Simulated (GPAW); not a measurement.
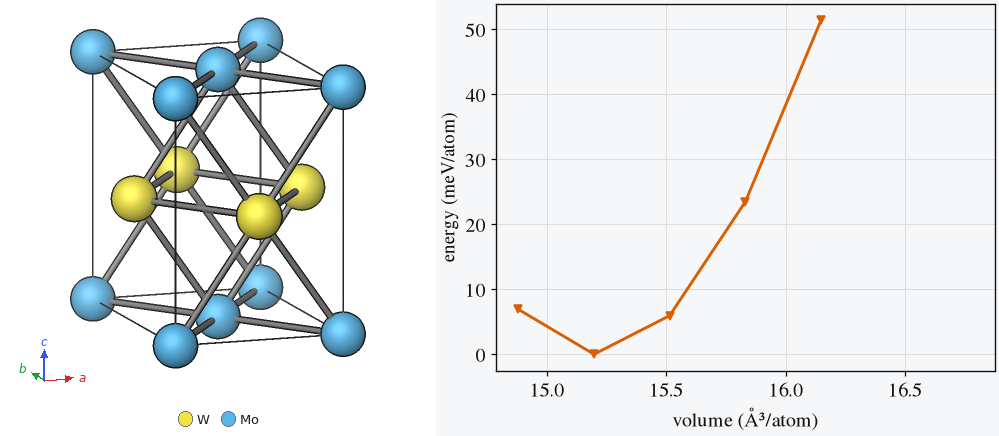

The plot gives the computed energy against volume for MoW, space group Cmmm (No. 65). The conventional cell is drawn beside the plot.

Structure:
```cif
data_structure
_symmetry_space_group_name_H-M 'P 1'
_symmetry_Int_Tables_number 1
_cell_length_a 2.7361
_cell_length_b 2.7361
_cell_length_c 4.4866
_cell_angle_alpha 90.000
_cell_angle_beta 90.000
_cell_angle_gamma 109.492
_cell_volume 31.66
loop_
_atom_site_label
_atom_site_type_symbol
_atom_site_fract_x
_atom_site_fract_y
_atom_site_fract_z
_atom_site_occupancy
W1 W 0.50000 0.50000 0.50000 1
Mo1 Mo 0.00000 0.00000 0.00000 1
```

Method: PAW DFT in plane waves, on a grid or in atomic orbitals, no spin polarisation; energies at scaled volumes of the given cell, shape and fractions fixed, counted from the fit's minimum, third-order Birch-Murnaghan fit (GPAW 26.7.0). Level: LDA.

- k mesh: 8×8×5
- occupations: Fermi–Dirac
- smearing width: 0.05 eV
- potentials: GPAW PAW data sets (gpaw data 1.2.1)
- wave cutoff: 600 eV
- program settings: basis pw

The points at volume 16.46 Å³/atom and 16.78 Å³/atom are left out of the plot. What values does the calculation give there?

```csv
volume (Å³/atom),energy (meV/atom)
16.46,89
16.78,134
```

Limits of the calculation: shape and atomic fractions are frozen while scaling, which makes layered, chain and framework solids too stiff.

Timing: the LDA equation of state behind this (2 atoms in its input) took 2.7 min on one thread of Arm Neoverse V2. The host was shared with other jobs.
